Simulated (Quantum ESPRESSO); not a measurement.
# K₂Te: zone-centre modes as displacements

K₂Te in the cubic space group Fm3̄m. The arrows show how the atoms move in two of the vibrations at the zone centre; half a period later all arrows turn round. Modes computed with LDA in Quantum ESPRESSO, at the computed lattice constants.

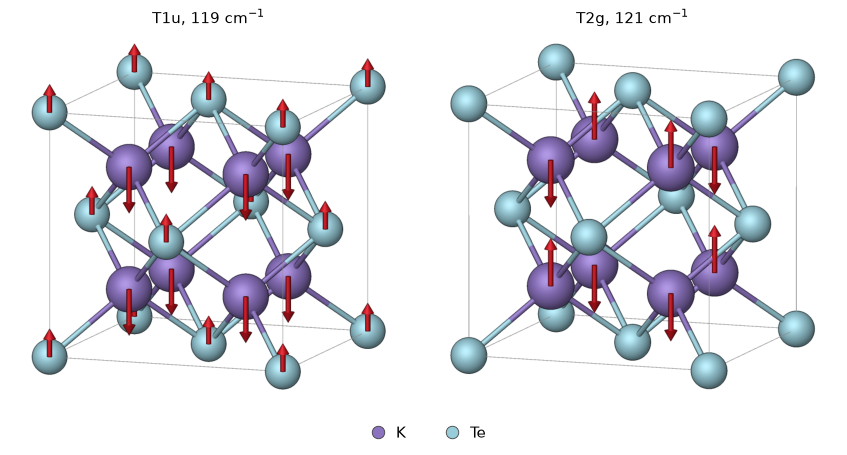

The T1u mode at 119 cm⁻¹ is threefold, so the motion can also point elsewhere; in it K has 62 % of the kinetic energy. It absorbs infrared light. The T2g mode at 121 cm⁻¹ is threefold, so the motion can also point elsewhere; in it the Te atom stays at rest and the K atoms move. It absorbs no infrared light. The electric field that a polar vibration sets up near the zone centre splits off a longitudinal mode at a higher frequency, which isn't drawn here.

Measured cost of this study's runs, whether or not they are used above (LDA, K2Te, 3 atoms, k-mesh 6×6×6, cutoff 40 Ry), on shared hosts:

| program | run | hardware | wall time |
| --- | --- | --- | --- |
| Quantum ESPRESSO's pw.x | SCF | 4 MPI ranks of Arm Neoverse V2 | 14 s |
| Quantum ESPRESSO's ph.x | phonons by linear response | 4 MPI ranks of Arm Neoverse V2 | 2.7 min |
| Quantum ESPRESSO's dynmat.x | zone-centre modes, IR and Raman | 1 thread of Arm Neoverse V2 | 0.46 s |

Each time is that of one step. Some steps read the files of earlier runs, which need not all be listed here.

[This study's Quantum ESPRESSO runs used version 7.5.]
